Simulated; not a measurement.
# Nb on the Be site in BeH₂: how the atoms around it move

Nb on the Be site in BeH₂, a crystal with space group Ibam: charge state +1, in a supercell of 72 atoms. The atoms were relaxed with PBEsol.

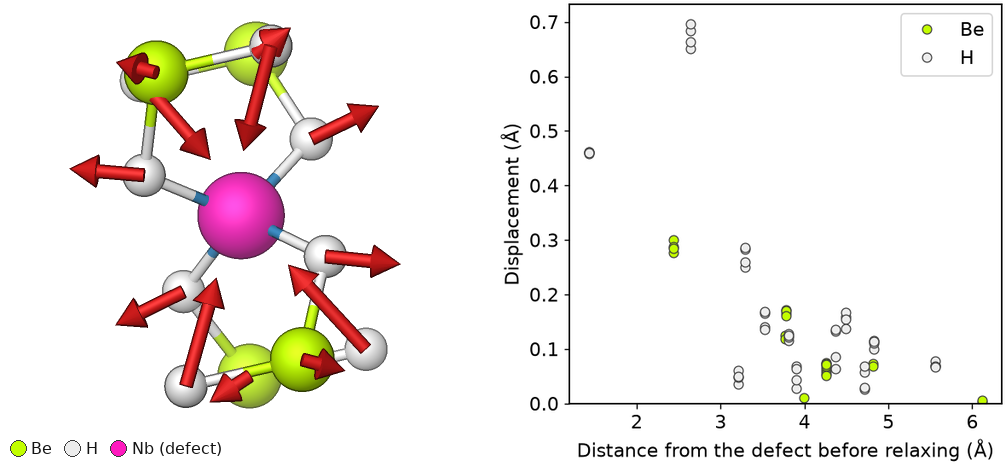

Left: the surroundings of the defect before relaxing, with arrows 2 times as long as the displacements. Right: how far each other atom moves.

The nearest neighbours of the Nb atom are four H. Their distance from it grows from 1.44 to 1.82 Å on average. The largest displacement of another atom is 0.70 Å; beyond 4.0 Å, half the shortest distance between a defect and its periodic image, no atom moves by more than 0.17 Å.

Cost of the run (relaxation of atoms, PBEsol, Be23NbH48, 72 atoms, charge +1, k-mesh 1×1×1, cutoff 420 eV): 35 s of wall time on 4 threads of Arm Neoverse V1, shared host.
